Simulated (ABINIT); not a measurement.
# TePb (Fm-3m): G0W0 in ABINIT against the plane-wave cutoff

Aim: move the plane-wave cutoff of a G0W0 run on TePb (Fm-3m) over a wide range.

Main program and level: ABINIT 10.8.3; PBE and many-body steps on it, plane waves.

### Step 1. Set-up

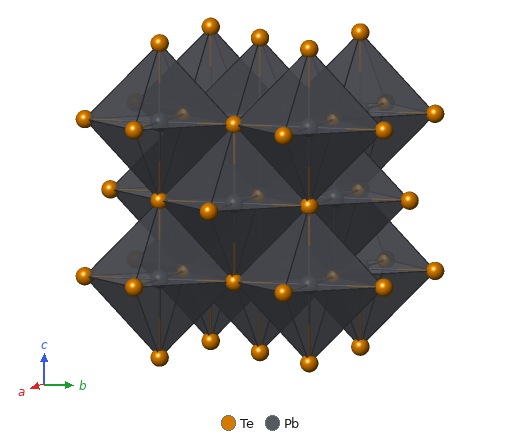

The cell as given, slightly off an axis (tellurium orange, lead dark grey). This picture shows the conventional cell, with its axes. Some periodic images of atoms are drawn too.

The cell and positions come from the Crystallography Open Database and are kept as given unless a step says otherwise. Spin-orbit coupling is left out unless a step names it.

### Step 2. Empty states on the mesh, 4×4×4 mesh, 456 bands

This step: ABINIT 10.8.3; DFT, PBE, plane waves, norm-conserving pseudopotentials.

The sums over transitions need many empty states on a uniform mesh; this step solves for them.

File run.abi:

```
acell 3*1.0 Angstrom
rprim 
  -0.000000000000 3.231000000000 3.231000000000
  3.231000000000 0.000000000000 3.231000000000
  3.231000000000 3.231000000000 0.000000000000
ntypat 2
znucl 52 82
natom 2
typat 1 2
xred 
  0.500000000000 0.500000000000 0.500000000000
  0.000000000000 -0.000000000000 -0.000000000000
pp_dirpath "pseudos"
pseudos "Te.upf, Pb.upf"
ecut 34
ngkpt 4 4 4
nshiftk 1
shiftk 0 0 0
kptopt 1
chksymbreak 0
irdden 1
istwfk *1
nband 456
prtvol 0
optdriver 6
gwr_task "HDIAGO"
paral_kgb 0
occopt 1
indata_prefix "in"
outdata_prefix "out"
tmpdata_prefix "tmp"
```

Run with:

```console
OMP_NUM_THREADS=1 mpirun -n 8 abinit run.abi > log
```

Numbers of over 12 decimals in the logs are rounded to 6 here.

The log of the run:

```text
.Version 10.8.3 of ABINIT. v10.8.2 released Aug 2026.

 Symmetries : space group Fm -3 m (#225); Bravais cF (face-center cubic)
[... echo of the input left out ...]
== DATASET  1 ==================================================================
-   mpi_nproc: 8, omp_nthreads: 1 (-1 if OMP is not activated)

--- !DatasetInfo
iteration_state: {dtset: 1, }
dimensions: {natom: 2, nkpt: 8, mband: 456, nsppol: 1, nspinor: 1, nspden: 1, mpw: 4338, }
cutoff_energies: {ecut:  34.0, pawecutdg:  -1.0, }
[...]
Direct band gap semiconductor
 Fundamental gap:     0.736 (eV)
   VBM:     4.179 (eV) at k: [ 5.0000E-01,  0.0000E+00,  0.0000E+00]
   CBM:     4.915 (eV) at k: [ 5.0000E-01,  0.0000E+00,  0.0000E+00]
 Direct gap:         0.736 (eV) at k: [ 5.0000E-01,  0.0000E+00,  0.0000E+00]

== END DATASET(S) ==============================================================
================================================================================

 -outvars: echo values of variables after computation  --------
           etotal      0.0000000000E+00
            nband         456
             nkpt           8
          spgroup         225
 [... the other variables as echoed above ...]

 Calculation completed.
```

The job ended after 1.9 min (8 MPI ranks of Arm Neoverse N1, shared host; peak memory 8.6 GiB).

This step gave:

- gap: 0.7358 eV
- k of the valence top: 0.5, 0, 0
- k of the conduction bottom: 0.5, 0, 0
- least direct gap: 0.7358 eV
- k points computed: 8
- lowest point of the top converged band, above the valence top: 186.3268 eV

On this mesh the gap is 0.736 eV.

The density comes from a self-consistent run that is not shown.

### Step 3. Empty states on the mesh, 4×4×4 mesh, 132 bands

run.abi: that of step 2 with these lines changed.

```diff
@@ -14,3 +14,3 @@
 pseudos "Te.upf, Pb.upf"
-ecut 34
+ecut 20
 ngkpt 4 4 4
@@ -22,3 +22,3 @@
 istwfk *1
-nband 456
+nband 132
 prtvol 0
```

The log of the run:

```text
[banner, memory and clock lines left out]
.Version 10.8.3 of ABINIT. v10.8.2 released Aug 2026.

 Symmetries : space group Fm -3 m (#225); Bravais cF (face-center cubic)
[... echo of the input left out ...]
== DATASET  1 ==================================================================
-   mpi_nproc: 8, omp_nthreads: 1 (-1 if OMP is not activated)

--- !DatasetInfo
iteration_state: {dtset: 1, }
dimensions: {natom: 2, nkpt: 8, mband: 132, nsppol: 1, nspinor: 1, nspden: 1, mpw: 1964, }
cutoff_energies: {ecut:  20.0, pawecutdg:  -1.0, }
[...]
Integrated=    3.0000E+01

 === KS gaps after direct diagonalization ===
 Direct band gap semiconductor
 Fundamental gap:     0.742 (eV)
   VBM:     4.187 (eV) at k: [ 5.0000E-01,  0.0000E+00,  0.0000E+00]
   CBM:     4.929 (eV) at k: [ 5.0000E-01,  0.0000E+00,  0.0000E+00]
 Direct gap:         0.742 (eV) at k: [ 5.0000E-01,  0.0000E+00,  0.0000E+00]

== END DATASET(S) ==============================================================

 -outvars: echo values of variables after computation  --------
           etotal      0.0000000000E+00
            nband         132
             nkpt           8
          spgroup         225
 [... the other variables as echoed above ...]

 Calculation completed.
```

The job ended after 13 s (8 MPI ranks; peak memory 2.1 GiB; 1.8 min of CPU time).

This step gave:

* gap: 0.7418 eV
* k of the valence top: 0.5, 0, 0
* k of the conduction bottom: 0.5, 0, 0
* least direct gap: 0.7418 eV
* k points computed: 8
* lowest point of the top converged band, above the valence top: 71.5247 eV

On this mesh the gap is 0.742 eV.

### Step 4. Empty states on the mesh, 4×4×4 mesh, 132 bands

run.abi: that of step 3 with these lines changed.

```diff
@@ -14,3 +14,3 @@
 pseudos "Te.upf, Pb.upf"
-ecut 20
+ecut 27
 ngkpt 4 4 4
```

The log of the run:

```text
[banner, memory and clock lines left out]
.Version 10.8.3 of ABINIT. v10.8.2 released Aug 2026.

 Symmetries : space group Fm -3 m (#225); Bravais cF (face-center cubic)
[... echo of the input left out ...]
== DATASET  1 ==================================================================
-   mpi_nproc: 8, omp_nthreads: 1 (-1 if OMP is not activated)

--- !DatasetInfo
iteration_state: {dtset: 1, }
dimensions: {natom: 2, nkpt: 8, mband: 132, nsppol: 1, nspinor: 1, nspden: 1, mpw: 3071, }
cutoff_energies: {ecut:  27.0, pawecutdg:  -1.0, }
[...]
Integrated=    3.0000E+01

 === KS gaps after direct diagonalization ===
 Direct band gap semiconductor
 Fundamental gap:     0.737 (eV)
   VBM:     4.179 (eV) at k: [ 5.0000E-01,  0.0000E+00,  0.0000E+00]
   CBM:     4.916 (eV) at k: [ 5.0000E-01,  0.0000E+00,  0.0000E+00]
 Direct gap:         0.737 (eV) at k: [ 5.0000E-01,  0.0000E+00,  0.0000E+00]

== END DATASET(S) ==============================================================

 -outvars: echo values of variables after computation  --------
           etotal      0.0000000000E+00
            nband         132
             nkpt           8
          spgroup         225
 [... the other variables as echoed above ...]

 Calculation completed.
```

The job ended after 39 s (8 MPI ranks; peak memory 4.5 GiB).

This step gave:

```
gap                                                           : 0.7367 eV
k of the valence top                                          : 0.5, 0, 0
k of the conduction bottom                                    : 0.5, 0, 0
least direct gap                                              : 0.7367 eV
k points computed                                             : 8
lowest point of the top converged band, above the valence top : 71.5622 eV
```

On this mesh the gap is 0.737 eV.

### Step 5. Empty states on the mesh, 4×4×4 mesh, 136 bands

run.abi: that of step 4 with these lines changed.

```diff
@@ -14,3 +14,3 @@
 pseudos "Te.upf, Pb.upf"
-ecut 27
+ecut 42
 ngkpt 4 4 4
@@ -20,10 +20,10 @@
 chksymbreak 0
+iscf -2
 irdden 1
 istwfk *1
-nband 132
+nband 136
+nbdbuf 12
+tolwfr 1e-09
+nstep 60
 prtvol 0
-optdriver 6
-gwr_task "HDIAGO"
-paral_kgb 0
-occopt 1
 indata_prefix "in"
```

The log of the run:

```text
.Version 10.8.3 of ABINIT. v10.8.2 released Aug 2026.

 Symmetries : space group Fm -3 m (#225); Bravais cF (face-center cubic)
[... echo of the input left out ...]
== DATASET  1 ==================================================================
-   mpi_nproc: 8, omp_nthreads: 1 (-1 if OMP is not activated)

--- !DatasetInfo
iteration_state: {dtset: 1, }
dimensions: {natom: 2, nkpt: 8, mband: 136, nsppol: 1, nspinor: 1, nspden: 1, mpw: 5961, }
cutoff_energies: {ecut:  42.0, pawecutdg:  -1.0, }
[...]
2.65979    2.66529    2.66529    2.81996    2.94053    2.94054    2.94054    2.94927
   2.94927    2.94928    2.96654    2.96673    2.98239    2.98400    2.98851    2.99410
 prteigrs : prtvol=0 or 1, do not print more k-points.

== END DATASET(S) ==============================================================
================================================================================

 -outvars: echo values of variables after computation  --------
            nband         136
             nkpt           8
          spgroup         225
 [... the other variables as echoed above ...]

 Calculation completed.
```

It took 55 s on 8 MPI ranks; peak memory 0.73 GiB.

Numbers from this step:

```yaml
gap: 0.7355 eV
k_of_the_valence_top: 0.5, 0, 0
k_of_the_conduction_bottom: 0.5, 0, 0
least_direct_gap: 0.7355 eV
k_points_computed: 8
lowest_point_of_the_top_converged_band_above_the_valence_top: 71.5581 eV
```

On this mesh the gap is 0.736 eV.

### Step 6. Screening, 4×4×4 mesh, 124 bands, screening to 163.3 eV

The RPA dielectric matrix is built and inverted for each q.

This step: RPA screening on PBE, plane waves, norm-conserving pseudopotentials.

run.abi: that of step 5 with these lines changed.

```diff
@@ -14,3 +14,3 @@
 pseudos "Te.upf, Pb.upf"
-ecut 42
+ecut 20
 ngkpt 4 4 4
@@ -20,10 +20,11 @@
 chksymbreak 0
-iscf -2
-irdden 1
 istwfk *1
-nband 136
-nbdbuf 12
-tolwfr 1e-09
-nstep 60
-prtvol 0
+occopt 1
+irdwfk 1
+optdriver 3
+nband 124
+ecuteps 6
+inclvkb 2
+awtr 1
+symchi 1
 indata_prefix "in"
```

The log of the run:

```text
.Version 10.8.3 of ABINIT. v10.8.2 released Aug 2026.

 Symmetries : space group Fm -3 m (#225); Bravais cF (face-center cubic)
[... echo of the input left out ...]
== DATASET  1 ==================================================================
-   mpi_nproc: 8, omp_nthreads: 1 (-1 if OMP is not activated)

--- !DatasetInfo
iteration_state: {dtset: 1, }
dimensions: {natom: 2, nkpt: 8, mband: 124, nsppol: 1, nspinor: 1, nspden: 1, mpw: 1964, }
cutoff_energies: {ecut:  20.0, pawecutdg:  -1.0, }
electrons: {nelect:   3.00000000E+01, charge:   0.00000000E+00, occopt:   1.00000000E+00, tsmear:   1.00000000E-02, }

 SCREENING: Calculation of the susceptibility and dielectric matrices

 Based on a program developped by R.W. Godby, V. Olevano, G. Onida, and L. Reining.
 Incorporated in ABINIT by V. Olevano, G.-M. Rignanese, and M. Torrent.
.Using double precision arithmetic ; gwpc =  8

[... cell and pseudopotentials left out ...]
--------------------------------------------------------------------------------

 ==== K-mesh for the wavefunctions ====
 Number of points in the irreducible wedge :     8
[... list of points left out ...]
 Together with 48 symmetry operations and time-reversal symmetry
 yields    64 points in the full Brillouin Zone.

 ==== Q-mesh for the screening function ====
 Number of points in the irreducible wedge :     8
[... list of points left out ...]
 Together with 48 symmetry operations and time-reversal symmetry
 yields    64 points in the full Brillouin Zone.

 setmesh: FFT mesh size selected  =    27x   27x   27
          total number of points  =        19683

 vcoul_init : cutoff-mode = AUXILIARY_FUNCTION
 q-points for optical limit:   1
     1)      0.000010    0.000020    0.000030

- screening: taking advantage of time-reversal symmetry
- Maximum band index for partially occupied states nbvw = 15
- Remaining bands to be divided among processors   nbcw = 109
- Number of bands treated by each node ~13

 Number of electrons calculated from density =   30.0000; Expected =   30.0000
 average of density, n =  0.065900
 r_s =    1.5358
 omega_plasma =   24.7627 [eV]

 calculating chi0 at frequencies [eV] :
  1    0.000000E+00    0.000000E+00
  2    0.000000E+00    2.476267E+01

--------------------------------------------------------------------------------
  q-point number  1        q = ( 0.000000, 0.000000, 0.000000) [r.l.u.]
--------------------------------------------------------------------------------
[... chi0 elements left out ...]
 For q-point:  0.000010 0.000020 0.000030
  dielectric constant =  36.4012
  dielectric constant without local fields =  39.3275

  Average fulfillment of the sum rule on Im[epsilon] for q-point    1 :     87.68  [%]
[... wings left out ...]
  q-point number  2        q = ( 0.250000, 0.000000, 0.000000) [r.l.u.]
--------------------------------------------------------------------------------
[... chi0 elements left out ...]
  Average fulfillment of the sum rule on Im[epsilon] for q-point    2 :    115.32  [%]

 [... 6 further q-points ...]
```

The job ended after 50 s (8 MPI ranks; peak memory 1.2 GiB).

Numbers from this step:

```
ε∞ with local fields, on this mesh, along the program's q direction : 36.40
the same without local fields                                       : 39.33
plasma frequency                                                    : 24.76 eV
plane waves in the screening matrix                                 : 331
```

Local fields lower ε∞ by 7 %.

### Step 7. 20 Ha

This step: G0W0 on PBE, plane waves, norm-conserving pseudopotentials.

run.abi: that of step 6 with these lines changed.

```diff
@@ -23,8 +23,17 @@
 irdwfk 1
-optdriver 3
+optdriver 4
 nband 124
+gwcalctyp 0
+ecutsigx 20
+symsigma 1
+nkptgw 2
+kptgw 
+  0.5000000000 0.0000000000 0.0000000000
+  0.0000000000 0.0000000000 0.0000000000
+bdgw 
+  13 18
+  13 18
 ecuteps 6
-inclvkb 2
-awtr 1
-symchi 1
+irdscr 1
+ppmodel 1
 indata_prefix "in"
```

The log of the run:

```text
.Version 10.8.3 of ABINIT. v10.8.2 released Aug 2026.

 Symmetries : space group Fm -3 m (#225); Bravais cF (face-center cubic)
[... echo of the input left out ...]
== DATASET  1 ==================================================================
-   mpi_nproc: 8, omp_nthreads: 1 (-1 if OMP is not activated)

--- !DatasetInfo
iteration_state: {dtset: 1, }
dimensions: {natom: 2, nkpt: 8, mband: 124, nsppol: 1, nspinor: 1, nspden: 1, mpw: 1964, }
cutoff_energies: {ecut:  20.0, pawecutdg:  -1.0, }
electrons: {nelect:   3.00000000E+01, charge:   0.00000000E+00, occopt:   1.00000000E+00, tsmear:   1.00000000E-02, }

 SIGMA: Calculation of the GW corrections

 Based on a program developped by R.W. Godby, V. Olevano, G. Onida, and L. Reining.
 Incorporated in ABINIT by V. Olevano, G.-M. Rignanese, and M. Torrent.
.Using double precision arithmetic ; gwpc =  8

[... cell and pseudopotentials left out ...]
--------------------------------------------------------------------------------

 ==== K-mesh for the wavefunctions ====
 Number of points in the irreducible wedge :     8
[... list of points left out ...]
 Together with 48 symmetry operations and time-reversal symmetry
 yields    64 points in the full Brillouin Zone.

 ==== Q-mesh for screening function ====
 Number of points in the irreducible wedge :     8
[... list of points left out ...]
 Together with 48 symmetry operations and time-reversal symmetry
 yields    64 points in the full Brillouin Zone.

 vcoul_init : cutoff-mode = AUXILIARY_FUNCTION
 q-points for optical limit:   1
     1)      0.000010    0.000020    0.000030
 setmesh: FFT mesh size selected  =    36x   36x   36
          total number of points  =        46656

 Number of electrons calculated from density =   30.0000; Expected =   30.0000
 average of density, n =  0.065900
 r_s =    1.5358
 omega_plasma =   24.7627 [eV]

 === KS Band Gaps ===
  >>>> For spin  1
   Minimum direct gap =   0.7418 [eV], located at k-point      :   0.5000  0.0000  0.0000
   Fundamental gap    =   0.7418 [eV], Top of valence bands at :   0.5000  0.0000  0.0000
                                       Bottom of conduction at :   0.5000  0.0000  0.0000
 SIGMA fundamental parameters:
 PLASMON POLE MODEL  1
 number of plane-waves for SigmaX                 1917
 number of plane-waves for SigmaC and W            331
 number of plane-waves for wavefunctions          1917
 number of bands                                   124
 number of independent spin polarizations            1
 number of spinorial components                      1
 number of k-points in IBZ                           8
 number of q-points in IBZ                           8
 number of symmetry operations                      48
 number of k-points in BZ                           64
 number of q-points in BZ                           64
 number of frequencies for dSigma/dE                 9
 frequency step for dSigma/dE [eV]                0.25
 number of omega for Sigma on real axis              0
 max omega for Sigma on real axis  [eV]           0.00
 zcut for avoiding poles [eV]                     0.10

 EPSILON^-1 parameters (SCR file):
 dimension of the eps^-1 matrix on file            331
 dimension of the eps^-1 matrix used               331
 number of plane-waves for wavefunctions          1917
 number of bands                                   124
 number of q-points in IBZ                           8
 number of frequencies                               2
 number of real frequencies                          1
 number of imag frequencies                          1

 matrix elements of self-energy operator (all in [eV])

 Perturbative Calculation

--- !SelfEnergy_ee
iteration_state: {dtset: 1, }
kpoint     : [   0.500,    0.000,    0.000, ]
spin       : 1
KS_gap     :    0.742
QP_gap     :    1.098
Delta_QP_KS:    0.356
data: !SigmaeeData |
     Band     E0 <VxcDFT>   SigX SigC(E0)      Z dSigC/dE  Sig(E)    E-E0       E
       13   3.297 -11.860 -14.481   1.642   0.785  -0.275 -12.627  -0.767   2.530
       14   3.297 -11.860 -14.481   1.642   0.785  -0.275 -12.627  -0.767   2.530
       15   4.187 -12.210 -13.884   0.795   0.793  -0.262 -12.907  -0.698   3.490
       16   4.929  -9.780  -7.166  -3.041   0.802  -0.247 -10.122  -0.342   4.587
       17   5.514 -10.028  -7.511  -2.931   0.800  -0.251 -10.359  -0.330   5.184
       18   5.514 -10.028  -7.511  -2.931   0.800  -0.251 -10.359  -0.330   5.184

--- !SelfEnergy_ee
iteration_state: {dtset: 1, }
kpoint     : [   0.000,    0.000,    0.000, ]
spin       : 1
KS_gap     :    5.448
QP_gap     :    5.929
Delta_QP_KS:    0.480
data: !SigmaeeData |
     Band     E0 <VxcDFT>   SigX SigC(E0)      Z dSigC/dE  Sig(E)    E-E0       E
[...]
16   8.298 -10.815  -7.368  -3.953   0.782  -0.278 -11.211  -0.396   7.902
       17   8.298 -10.815  -7.368  -3.953   0.782  -0.278 -11.211  -0.396   7.902
       18   8.298 -10.815  -7.368  -3.953   0.782  -0.278 -11.211  -0.396   7.902

== END DATASET(S) ==============================================================
================================================================================

 -outvars: echo values of variables after computation  --------
           etotal      0.0000000000E+00
            nband         124
             nkpt           8
          spgroup         225
 [... the other variables as echoed above ...]

 Calculation completed.
```

Wall time 22 s (8 MPI ranks); peak memory 1.4 GiB; 2.9 min of CPU time.

This step gave:

```yaml
g0w0_gap_on_the_points_computed: 1.097 eV
starting_gap_on_the_mesh: 0.7418 eV
k_of_the_valence_top: 0.5, 0, 0
k_of_the_conduction_bottom: 0.5, 0, 0
z_at_the_valence_top: 0.793
z_at_the_conduction_bottom: 0.802
least_direct_g0w0_gap_on_the_computed_points: 1.097 eV
```

(Part 1 of 2 ends here.)

[Paths, hosts, dates, memory and timing lines, banners, echoed tables and standing remarks are left out of the program output.]

[Logs are printed without paths, hosts, clocks, repeated set-up lines and the standing remarks that a program may print on its own settings, such as how far it seeks lower states.]

[Runs of the session that timed out or met a known fault of the program may be left out.]

[Hosts, paths, dates, database ids (printed as entryN), source tags and the programs' standing remarks are cut or masked in the printed files.]

[G0W0 gaps are taken among the corrected bands and points alone; a level outside them can change the order at an edge.]

[Where the unnamed code stands beside ABINIT at settings called matched, ABINIT's density can come from a denser mesh and the files from another edition; pairs whose starting gaps differed by over 0.03 eV were left out, so agreement reads better than it is.]
